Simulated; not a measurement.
**Where H_O puts its levels in the gap of La2O3 (P-3m1)**

Aim: at which Fermi levels does H_O in La2O3 (P-3m1) change its charge? The model is a cell of 90 host atoms with 1 O taken out and 1 H put in.

Main program and level: unnamed code; place-levels on PBE runs: charge-transition levels and formation energies with image-charge correction and potential alignment at the atomic sites; PAW set soft_1.

### 1. The structure

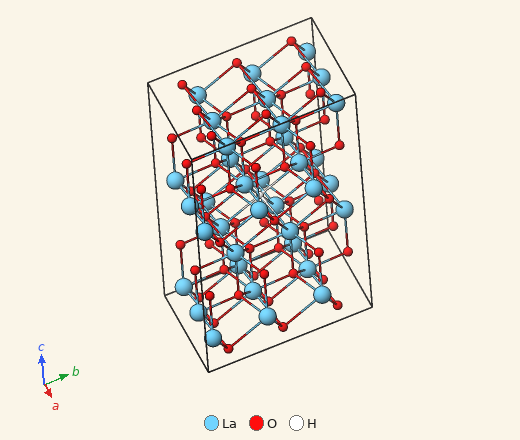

The starting structure, seen from a free direction (lanthanum blue, oxygen red, hydrogen white). Some periodic images of atoms are drawn too.

The cell holds 90 atoms: 36 La, 53 O and 1 H. Its edges and angles: a = 11.822 Å, b = 11.822 Å, c = 12.376 Å, α = 90.0°, β = 90.0°, γ = 120.0°. It derives from La2O3 (space group P-3m1). Nearest the centre at fractional (0.667, 0.667, 0.500): H90 at 0.00 Å, La77 at 2.74 Å, La51 at 2.74 Å, La81 at 2.74 Å, La87 at 2.74 Å, La47 at 2.74 Å, La41 at 2.74 Å, O74 at 3.16 Å.

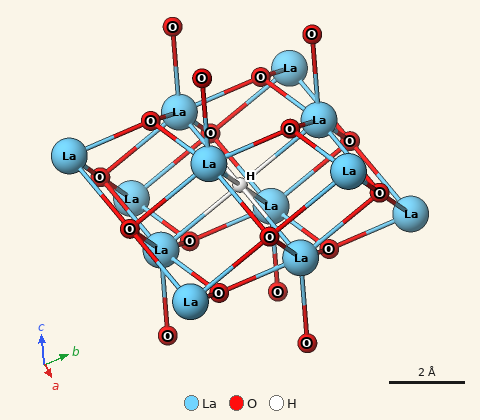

The atoms within 5 Å of the centre.

Screening for the image-charge correction: ε∞ = (4.91, 4.91, 4.84), ε0 = (26.30, 26.30, 27.07), from a response run on this crystal (DFPT, PBEsol) at that run's own cell.

The cell's shortest repeat is 11.8 Å.

### 2. The runs of each charge state

Levels follow from differences of total energies between charge states, each relaxed by itself.

Each atom starts 0.05 Å or so off its site in a random direction: a symmetric start keeps its symmetry, and would miss off-centre moves and Jahn–Teller distortions. Forces are taken at the zone centre alone. The cell holds 1 electron more than the neutral one, with a uniform background that keeps it neutral on the whole.

The sampling was tested on the host first: at the k-points planned (1x1x1 Gamma-centred) its energy lies 0.000 eV an atom from the dense-mesh value, under the bound of 0.02 eV set for this test; that bounds the host's error, not the defect's.

One of the inputs; charge, spin and start change from state to state.

qm1.relax_smeared/input.yaml reads:

```yaml
crystal:
  lattice:
    - [11.82171805, -9.0e-08, 0.0]
    - [-5.91085895, 10.23790819, 0.0]
    - [0.0, 0.0, 12.37571901]
  atoms:
    - { symbol: La, position: [0.22222222, 0.11111111, 0.37631461] }
    - { symbol: La, position: [0.11111111, 0.22222222, 0.12368539] }
[... 7 atom lines left out ...]
    - { symbol: O, position: [0.0, 0.0, 0.5] }
[... 19 atom lines left out ...]
    - { symbol: O, position: [0.0, 0.66666667, 0.5] }
[... 10 atom lines left out ...]
    - { symbol: La, position: [0.55555556, 0.44444444, 0.37631461] }
[... 2 atom lines left out ...]
    - { symbol: O, position: [0.44444444, 0.55555556, 0.32265614] }
[... 2 atom lines left out ...]
    - { symbol: La, position: [0.44444444, 0.55555556, 0.62368539] }
    - { symbol: O, position: [0.55555556, 0.44444444, 0.67734386] }
[... 1 atom line left out ...]
    - { symbol: O, position: [0.33333333, 0.33333333, 0.5] }
    - { symbol: La, position: [0.55555556, 0.77777778, 0.37631461] }
[... 6 atom lines left out ...]
    - { symbol: O, position: [0.55555556, 0.77777778, 0.67734386] }
[... 1 atom line left out ...]
    - { symbol: O, position: [0.33333333, 0.66666667, 0.5] }
[... 9 atom lines left out ...]
    - { symbol: O, position: [0.66666667, 0.0, 0.5] }
[... 3 atom lines left out ...]
    - { symbol: O, position: [0.77777778, 0.55555556, 0.32265614] }
[... 2 atom lines left out ...]
    - { symbol: La, position: [0.77777778, 0.55555556, 0.62368539] }
[... 1 atom line left out ...]
    - { symbol: O, position: [0.77777778, 0.55555556, 0.82265614] }
    - { symbol: O, position: [0.66666667, 0.33333333, 0.5] }
    - { symbol: La, position: [0.88888889, 0.77777778, 0.37631461] }
[... 2 atom lines left out ...]
    - { symbol: O, position: [0.77777778, 0.88888889, 0.32265614] }
[... 2 atom lines left out ...]
    - { symbol: La, position: [0.77777778, 0.88888889, 0.62368539] }
    - { symbol: O, position: [0.88888889, 0.77777778, 0.67734386] }
[... 1 atom line left out ...]
    - { symbol: H, position: [0.66666667, 0.66666667, 0.5] }
  host:
    repeats: [3, 3, 2]
    atoms:
      - { symbol: La, position: [0.66666667, 0.33333333, 0.75262921] }
      - { symbol: La, position: [0.33333333, 0.66666667, 0.24737079] }
      - { symbol: O, position: [0.66666667, 0.33333333, 0.35468773] }
      - { symbol: O, position: [0.33333333, 0.66666667, 0.64531227] }
      - { symbol: O, position: [0.0, 0.0, 0.0] }
total_charge: -1
basis:
  ecutwfc: 420
  xc_grid: 2
hamiltonian:
  xc: pbe
  pseudopotentials: { kind: paw, paw: { folder: soft_1 } }
kpoints:
  mp_grid: { grid: [1, 1, 1] }
scf:
  occupations: { method: fermi_dirac, width: 0.01 }
  max_iter: 60
output:
  forces: true
  charged_corrections:
    epsilon: [4.91, 4.91, 4.84]
    static_epsilon: [26.3, 26.3, 27.07]
    defect_position: [0.666667, 0.666667, 0.5]
relax:
  f_tol: 0.01
  max_steps: 80
  random_displacement: { amplitude: 0.05, seed: 830 }
checkpoint:
  write: "../qm1.relax_smeared.run"
  compress: false
  write_wavefunctions: true
  write_every: 100000
```

The run is started by

```sh
$ dft run input.yaml --threads 4 --pin off --max-ram 11304MiB --backend cpu --events-out ev --progress --plain --runs-dir out
```

The run of this state that the levels use, under PBE:

qm1.point/input.yaml reads:

```yaml
crystal:
  checkpoint: "../qm1.relax_smeared.run"
  host: checkpoint
total_charge: -1
basis:
  ecutwfc: 420
  xc_grid: 2
hamiltonian:
  xc: pbe
  pseudopotentials: { kind: paw, paw: { folder: soft_1 } }
kpoints:
  mp_grid: { grid: [1, 1, 1] }
scf:
  occupations: { method: fermi_dirac, width: 0.01 }
  max_iter: 60
output:
  forces: true
  eigenvalues: true
  charged_corrections:
    epsilon: [4.91, 4.91, 4.84]
    static_epsilon: [26.3, 26.3, 27.07]
    defect_position: [0.666667, 0.666667, 0.5]
  eigenstates: { localisation: true }
  populations: true
  band_densities: [{ bands: [v1, v1] }, { bands: [c1, c1] }]
  write_density: true
  write_potential: true
  volumetric_format: npy
checkpoint:
  read: "../qm1.relax_smeared.run"
  write: "../qm1.point.run"
  compress: false
  write_wavefunctions: false
  write_every: 100000
```

Relaxations under PBE at the zone centre alone; times on 4 threads of Arm Neoverse V1, shared host:

```csv
charge,moment (μB),occupations,outcome,steps,largest displacement against the far atoms (Å),time
−1,0,fermi-dirac,converged,14,0.14,4.8 min
+1,0,fermi-dirac,converged,10,0.09,3.4 min
−1,2,fermi-dirac,converged,18,0.14,12 min
```

Single points under PBE at the zone centre alone; times on 4 threads of Arm Neoverse V1, shared host:

```csv
charge,moment (μB),occupations,outcome,time
−1,0,fermi-dirac,converged,23 s
+1,0,fermi-dirac,converged,22 s
−1,2,fermi-dirac,converged,58 s
```

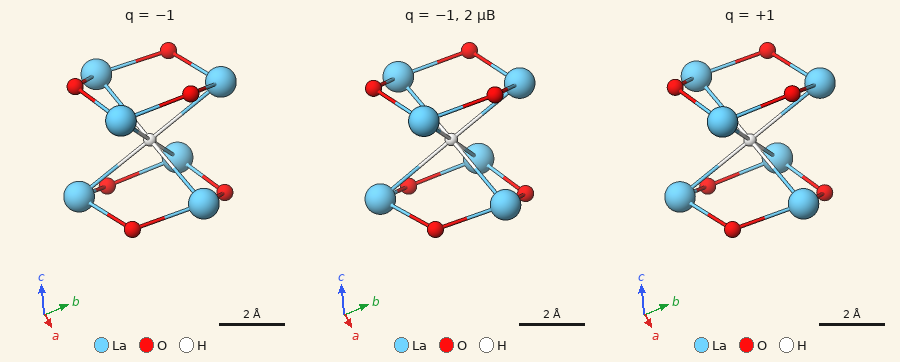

The structures near the centre after relaxation with PBE, by charge.

Distances (Å) from H90 to the nearest atoms after relaxation with PBE:

```csv
charge,moment (μB),1.,2.,3.,4.,5.,6.
−1,0,La 2.82,La 2.82,La 2.82,La 2.85,La 2.85,La 2.85
−1,2,La 2.77,La 2.77,La 2.78,La 2.86,La 2.86,La 2.89
+1,0,La 2.82,La 2.82,La 2.82,La 2.83,La 2.83,La 2.83
```

### 3. place-levels, PBE

A charged cell interacts with its images and the background, and its potential has another zero than the host's. place-levels removes the first by a point-charge model, screened by the static dielectric constant since the ions have relaxed around the charge, and the second by comparing potentials at atoms far from the defect.

The host is a run of the defect-free crystal in the same cutoffs, grids and k-points, so that basis and sampling errors cancel in part in the differences. Its band edges come from a run of the primitive cell that searches the zone for them. The host is run in a cell of 45 atoms on a matching mesh. Chemical potentials are energies per atom of O (O2 molecule) and H (H2 molecule), run with the same functional and cutoff.

levels.point.yaml reads:

```yaml
host:
  run: host.point.run
  levels_from: { run: edges.point.run }
states: [qm1.point.run, qp1.point.run, qm1_M2.point.run]
geometry_from:
  qm1.point.run: qm1.relax_smeared.run
  qp1.point.run: qp1.relax_smeared.run
  qm1_M2.point.run: qm1_M2.relax_smeared.run
  host.point.run: host.relax.run
chemical_potentials:
  O:
    energy: -564.975157
    dataset: <sha256 of the dataset>
  H:
    energy: -15.871965
    dataset: "<sha256 of the dataset>"
epsilon: [4.91, 4.91, 4.84]
static_epsilon: [26.3, 26.3, 27.07]
vertical:
  - { from: qm1.point.run, to: qm1.point_neutral.run }
  - { from: qp1.point.run, to: qp1.point_neutral.run }
  - { from: qm1_M2.point.run, to: qm1_M2.point_neutral.run }
```

The run is started by

```sh
$ dft place-levels levels.point.yaml -- --threads 4 --pin off --max-ram 11304MiB
```

Numbers of over 12 decimals in the logs are rounded to 6 here.

The program printed:

```text
[... repeated set-up lines and file paths are left out, and long positions are rounded to six places ...]
(+1/-1) 3.660 eV above the valence edge, 0.175 eV under the conduction edge
formation energy of charge +1: +1.760 eV with the Fermi level at the valence edge
formation energy of charge -1: +9.079 eV with the Fermi level at the valence edge
vertical -1 to 0: no energy, since no alignment is typed
  the change from vertical[0].from (qm1.point.run) to vertical[0].to (qm1.point_neutral.run): by its potential at epsilon [4.91, 4.91, 4.84] it is spread over the cell along a vector, with an rms radius of about 7.2 Å (4.9 4.9 1.9 Å across the planes of the [...]
vertical +1 to 0: no energy, since no alignment is typed
  the change from vertical[1].from (qp1.point.run) to vertical[1].to (qp1.point_neutral.run): by its potential at epsilon [4.91, 4.91, 4.84] it is spread over the cell along a vector, with an rms radius of about 8.3 Å (4.9 4.9 4.5 Å across the planes of the [...]
vertical -1 to 0: no energy, since no alignment is typed
  the change from vertical[2].from (qm1_M2.point.run) to vertical[2].to (qm1_M2.point_neutral.run): by its potential at epsilon [4.91, 4.91, 4.84] it stands at 0.671 0.590 0.736, with an rms radius of about 4.6 Å (1.8 2.6 3.4 Å across the planes of the cell's [...]
  edges by pbe of host.levels_from (edges.point.run), its mesh sampled to repeats of 30.94 Å (the valence edge +0.062 eV and the conduction edge -0.018 eV from those of the host's own run), gap 3.835 eV; the host is sampled to repeats of 11.82 Å
  the defect's cells are sampled to repeats of 11.82 Å, like sampling
  charge +1: -255283.5237 eV with its correction of +0.031 eV, at epsilon [26.3, 26.3, 27.07], aligned at sites: -0.0365 eV, mean over 47 atomic sites at or beyond 5.91 Å from the defect at [0.6667, 0.6667, 0.5000], with +0.000000 for the charge's moments and [...]
  charge -1: -255257.3983 eV with its correction of +0.062 eV, at epsilon [26.3, 26.3, 27.07], aligned at sites: +0.0053 eV, mean over 47 atomic sites at or beyond 5.91 Å from the defect at [0.6667, 0.6667, 0.5000], with +0.000000 for the charge's moments and [...]
  charge -1: states[2] (qm1_M2.point.run) stands 0.148 eV higher, with a moment of 2.00 μB against 0.00
  of states[1] (qp1.point.run): it parts from the run at its places by a charge that spreads by about 4.9 Å along one vector (1.8 Å or more is wide), by its potential at epsilon [4.91, 4.91, 4.84], taken for that of held ions (one typed too small widens it), [...]
  of states[0] (qm1.point.run): it parts from the run at its places by a charge that spreads by about 4.9 Å along one vector (1.8 Å or more is wide), by its potential at epsilon [4.91, 4.91, 4.84], taken for that of held ions (one typed too small widens it), [...]
  of states[2] (qm1_M2.point.run): it parts from the run at its places by a charge that spreads by about 3.4 Å along one vector (2.1 Å or more is wide), by its potential at epsilon [4.91, 4.91, 4.84], taken for that of held ions (one typed too small widens [...]
  of vertical[0].from (qm1.point.run): its only k-point is the zone centre, where a defect's energies can be off by tenths of an eV or more: see "From the zone centre to a mesh" in the quickstart; [...]
  of vertical[0].to (qm1.point_neutral.run): its only k-point is the zone centre, where a defect's energies can be off by tenths of an eV or more: see "From the zone centre to a mesh" in the quickstart; [...]
  of vertical[1].from (qp1.point.run): its only k-point is the zone centre, where a defect's energies can be off by tenths of an eV or more: see "From the zone centre to a mesh" in the quickstart; [...]
  vertical[1].to (qp1.point_neutral.run): levels filled in part (TS 0.002 eV): its energy is of no whole electron's
  of vertical[1].to (qp1.point_neutral.run): its only k-point is the zone centre, where a defect's energies can be off by tenths of an eV or more: see "From the zone centre to a mesh" in the quickstart; [...]
  of vertical[2].from (qm1_M2.point.run): its only k-point is the zone centre, where a defect's energies can be off by tenths of an eV or more: see "From the zone centre to a mesh" in the quickstart; [...]
  vertical[2].to (qm1_M2.point_neutral.run): levels filled in part (TS 0.005 eV): its energy is of no whole electron's
  of vertical[2].to (qm1_M2.point_neutral.run): its only k-point is the zone centre, where a defect's energies can be off by tenths of an eV or more: see "From the zone centre to a mesh" in the quickstart; [...]
```

Elapsed: 0.52 s, on 4 threads of Arm Neoverse V1, shared host.

Levels between the charges placed, in eV above the valence top:

```csv
,gap (eV),(+1/−1)
PBE,3.84,3.66
```

Corrections by state:

```csv
charge,moment (μB),image terms and alignment (eV),band filling (eV),ε used,"over the lowest of its charge, as the program ranks them, band filling apart (eV)"
+1,0.0,0.031,-,"principal values (26.30, 26.30, 27.07)",0.000
−1,0.0,0.062,-,"principal values (26.30, 26.30, 27.07)",0.000
−1,2.0,0.057,-,"principal values (26.30, 26.30, 27.07)",0.148
```

The charged structures listed were also run neutral, and place-levels reads from each pair, by the potential or the spins, how wide the charge is by which they differ; that can be the carrier of either run.

```csv
charge,rms radius (Å),spread where it is widest against the cell (Å),wide from (Å),reading
+1,8.3,4.95,1.77,wide
−1,7.2,4.95,1.77,wide
```

The neutral runs of these pairs need not share the spin of the lowest neutral state, and very wide values only mean spread over the cell.

From the program's caveats on the states, each cut to its opening words:

- charge +1, −1: it parts from the run at its places by a charge that spreads by about 4.9 Å along one vector (1.8 Å or more is wide), by its potential at epsilon [4.91, 4.91, [...]
- charge +1, −1, −1 (2 μB): its only k-point is the zone centre, where a defect's energies can be off by tenths of an eV or more
- charge +1: its displacements don't fall off away from the defect: farther atoms stand 0.028 Å off the host's places
- charge −1: its displacements don't fall off away from the defect: farther atoms stand 0.043 Å off the host's places
- charge −1 (2 μB): it parts from the run at its places by a charge that spreads by about 3.4 Å along one vector (2.1 Å or more is wide), by its potential at epsilon [4.91, 4.91, [...]
- charge −1 (2 μB): its displacements don't fall off away from the defect: farther atoms stand 0.037 Å off the host's places
- charge −1 (2 μB): flagged: stability check not made

The host's formation energy from the elements is -3.392 eV per atom; it sets how far the chemical potentials can move.

Limit set by the element alone; other compounds of these elements are not counted. Chemical potentials from the elements' reference states: La 0.00 eV, O -5.65 eV, H 0.00 eV. Formation energy by charge state (La-rich; gap 3.84 eV):

```csv
charge,at valence top (eV),at conduction bottom (eV),correction included (eV)
+1,-3.89,-0.06,0.03
−1,3.43,-0.41,0.06
```

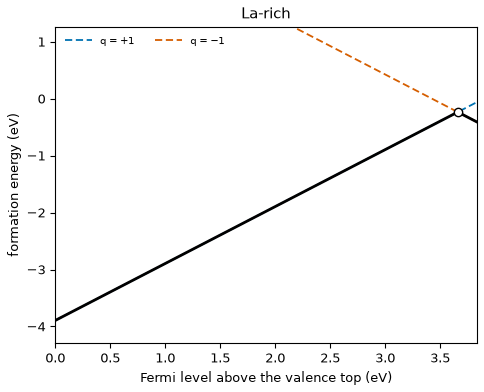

Formation energy against Fermi level; the thick line follows the lowest charge state and circles mark the transition levels.

Limit set by the element alone; other compounds of these elements are not counted. Chemical potentials from the elements' reference states: O 0.00 eV, La -8.48 eV, H 0.00 eV. Formation energy by charge state (O-rich; gap 3.84 eV):

```csv
charge,at valence top (eV),at conduction bottom (eV),correction included (eV)
+1,1.76,5.59,0.03
−1,9.08,5.24,0.06
```

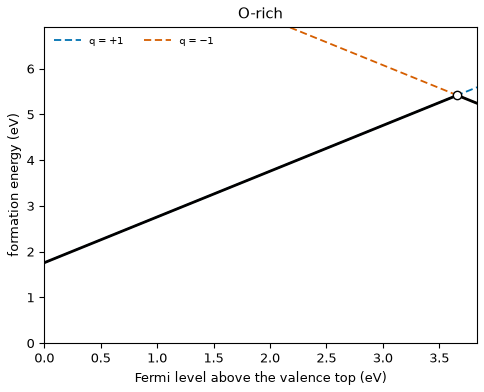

Formation energy against Fermi level; the thick line follows the lowest charge state and circles mark the transition levels.

### 4. Summary of results

* gap of the host: 3.84 eV (PBE)
* level (plus 1/minus 1): 3.66 eV above the valence top
* lowest of the charges placed, just above the valence top (0.02 eV): +1
* lowest of the charges placed, just below the conduction bottom (0.02 eV): −1
* lowest formation energy at mid-gap of the charges run, La-rich: -1.98 eV
* lowest formation energy at mid-gap of the charges run, O-rich: 3.68 eV

What this shows: Of the charges placed (−1 and +1), the lowest changes at 3.66 eV (+1/−1) above the valence top, in a gap of 3.84 eV. Charge 0 is missing from the list. Charges above +1 and below −1 were not placed, so these runs say nothing of levels that involve them. States placed: +1 at 0 μB; −1 at 0 μB and 2 μB. Other spin states or structures, where not listed, weren't placed. H is taken at its element; compounds, which aren't counted here, bound the chemical potentials and would shift these formation energies. The lowest formation energy (La-rich) is negative across the gap: either these chemical potentials lie beyond what competing compounds allow, or the charged defect would drive the Fermi level out of the gap. Keep in mind: sampling at the zone centre alone can move energies of charged and open-shell states by tenths of an eV or more in cells of this size; PBE makes the gap too small and tends to spread out bound carriers; where a gas molecule sets a chemical potential or the host's formation energy, its binding is uncorrected; spin–orbit coupling, which can matter with heavy atoms, is left out.

[Logs are printed without paths, hosts, clocks, repeated set-up lines and the standing remarks that a program may print on its own settings, such as how far it seeks lower states.]

[Hosts, paths, dates, database ids (printed as entryN), source tags and the programs' standing remarks are cut or masked in the printed files.]

[Where a table of states has a column of steps, it counts the stored structures, which are thinned; the runs took as many ionic steps or more.]

[A defect's name tells the site on which it was built; relaxed atoms can leave that site.]

[For some hosts the program warned that the k-mesh of the response run may be too coarse for force constants and the static dielectric constant; such warnings are not shown here.]
